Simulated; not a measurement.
# B2N3O: what a guessed cell relaxes into

The task: take a trial cell of B2N3O to zero force and stress.

Computed with an electronic-structure code (DFT PBE, scalar-relativistic, plane waves, PAW, unless a step's input says otherwise).

## (1) The structure to begin with

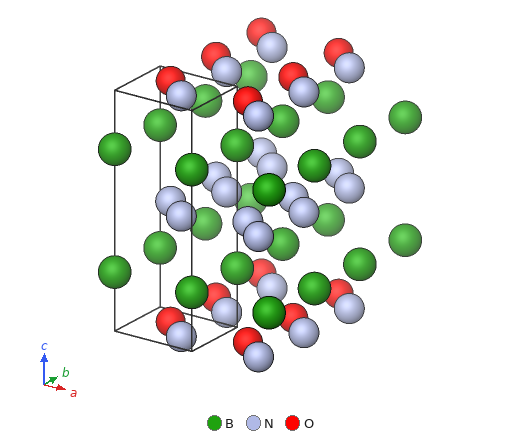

Start, viewed slightly off an axis; boron green, nitrogen light blue, oxygen red. 2×3×1 cells are drawn. Atoms on the faces are drawn again on the opposite ones.

As a file:

```cif
data_structure
_symmetry_space_group_name_H-M 'P 1'
_symmetry_Int_Tables_number 1
_cell_length_a 3.2304
_cell_length_b 3.2304
_cell_length_c 6.4178
_cell_angle_alpha 90.000
_cell_angle_beta 90.000
_cell_angle_gamma 120.000
_cell_volume 58.00
loop_
_atom_site_label
_atom_site_type_symbol
_atom_site_fract_x
_atom_site_fract_y
_atom_site_fract_z
_atom_site_occupancy
B1 B 0.00000 0.00000 0.24507 1
B2 B 0.00000 0.00000 0.75493 1
N1 N 0.33333 0.66667 0.50000 1
N2 N 0.66667 0.33333 0.00000 1
N3 N 0.66667 0.33333 0.50000 1
O1 O 0.33333 0.66667 0.00000 1
```

The cell is invented: species swapped into a database cell of Eu2Ge3Au (P-6m2, No. 187), with B on the Eu sites, N on the Ge sites and O on the Au sites. The dimensions are guesses.

## (2) Probe: one point on a coarse mesh

Contents of input.yaml:

```yaml
crystal:
  lattice:
    - [3.23044443, 0.0, 0.0]
    - [-1.61522222, 2.79764694, 0.0]
    - [0.0, 0.0, 6.41777323]
  atoms:
    - { symbol: B, position: [0.0, 0.0, 0.24507] }
    - { symbol: B, position: [0.0, 0.0, 0.75493] }
    - { symbol: "N", position: [0.33333333, 0.66666667, 0.5] }
    - { symbol: "N", position: [0.66666667, 0.33333333, 0.0] }
    - { symbol: "N", position: [0.66666667, 0.33333333, 0.5] }
    - { symbol: O, position: [0.33333333, 0.66666667, 0.0] }
basis:
  ecutwfc: 420
kpoints:
  mp_grid: { grid: [6, 6, 4] }
hamiltonian:
  xc: pbe
scf:
  occupations: { method: gaussian, width: 0.1 }
  lower_state_search: "off"
output:
  forces: true
  stress: true
  eigenvalues: true
```

Command:

```sh
> dft run input.yaml --threads 1 --pin off --max-ram 2560MiB --backend cpu --events-out ev --progress --plain --runs-dir out
```

Output, cut to the lines that bear on the results:

```text
[...]
SCF converged after 8 iterations
Free energy (F): -2009.607300 eV
[...]
E sigma→0 (E₀):  -2009.598710 eV
Entropy (-TS):   -0.017181 eV (-2.863 meV/atom)
Fermi energy:    5.962576 eV
[...]
--- Forces (eV/Å), atoms counted from 1 ---
  atom   1  B     -0.00000000     0.00000000    -0.22333574
  atom   2  B     -0.00000000     0.00000000     0.22333574
  atom   3  N      0.00000000     0.00000000     0.00000000
  atom   4  N      0.00000000    -0.00000000    -0.00000000
  atom   5  N     -0.00000000    -0.00000000    -0.00000000
  atom   6  O      0.00000000     0.00000000     0.00000000
[...]
--- Stress (GPa, compression-positive) ---
       -6.351582       0.000000      -0.000000
        0.000000      -6.351582      -0.000000
       -0.000000      -0.000000      -9.219632
  P = ⅓ Tr σ = -7.3076 GPa (-73.076 kbar)
--- Band table (eV; the first three rows and the last of 21) ---
  k-point 0: bands = ["-14.4588", "-12.2429", "-4.9151", "-3.0925", "-2.1842", "0.7389", "0.7389", "1.0907", "1.3592", "1.3592", "2.1942", "5.6806", "5.6806", "6.0199", "7.0482", "7.0482", "7.2759", "7.8925", "8.3002", "9.7782"]
[...]
```

It took 3.2 s on 1 thread of Intel Xeon at 2.70GHz, shared host; peak memory 0.34 GiB.

The probe gives pressure -7.3 GPa, largest force 0.22 eV/Å, gap on this mesh none (metal). A guess like this is first relaxed loosely on the coarse mesh.

## (3) Spin check on a coarse mesh

Contents of input.yaml:

```yaml
crystal:
  lattice:
    - [3.23044443, 0.0, 0.0]
    - [-1.61522222, 2.79764694, 0.0]
    - [0.0, 0.0, 6.41777323]
  atoms:
    - { symbol: B, position: [0.0, 0.0, 0.24507] }
    - { symbol: B, position: [0.0, 0.0, 0.75493] }
    - { symbol: "N", position: [0.33333333, 0.66666667, 0.5], spin: 1.0 }
    - { symbol: "N", position: [0.66666667, 0.33333333, 0.0], spin: 1.0 }
    - { symbol: "N", position: [0.66666667, 0.33333333, 0.5], spin: 1.0 }
    - { symbol: O, position: [0.33333333, 0.66666667, 0.0], spin: 1.0 }
basis:
  ecutwfc: 420
kpoints:
  mp_grid: { grid: [6, 6, 4] }
hamiltonian:
  xc: pbe
scf:
  occupations: { method: gaussian, width: 0.1 }
  lower_state_search: "off"
output:
  forces: true
  stress: true
  eigenvalues: true
  populations: true
magnetization:
  spin_polarized: true
```

Command:

```sh
> dft run input.yaml --threads 1 --pin off --max-ram 2560MiB --backend cpu --events-out ev --progress --plain --runs-dir out
```

Output, cut to the lines that bear on the results:

```text
[...]
SCF converged after 26 iterations
Magnetization: 0.0000 μB (13.5000 up, 13.5000 down)
Absolute magnetization: 0.0000 μB (∫|ρ↑−ρ↓|, with the PAW one-centre terms)
Spin contamination: 0.0000 ħ² per cell (⟨S²⟩ above its minimum at these occupations)
[...]
       -0.000000      -0.000000      -9.219573
  P = ⅓ Tr σ = -7.3076 GPa (-73.076 kbar)
--- Band table (eV; the first three rows and the last of 42) ---
[... band rows left out ...]
[...]
--- Löwdin populations: 6 sites ---
  site symbol       q [e]    m [muB]
     0      B      2.7674    -0.0000
     1      B      2.7674    -0.0000
     2      N      5.0811     0.0000
     3      N      5.0603     0.0000
     4      N      5.0760    -0.0000
     5      O      6.1629    -0.0000
  spilling = 0.003150 (of n_electrons = 27.000000)
```

Wall time 15 s (1 thread of Intel Xeon at 2.70GHz, shared host); peak memory 0.37 GiB.

Site by site:

```tsv
atom	Löwdin electrons
B1	2.77
B2	2.77
N3	5.08
N4	5.06
N5	5.08
O6	6.16
```

The same cell is solved with trial moments on N and O. The largest site moment that stays is 0.00 μB and the cell's total 0.00 μB. The workflow keeps spin only above 0.25 μB on a site, so the next run goes without spin.

(Part 1 of 3 ends here.)
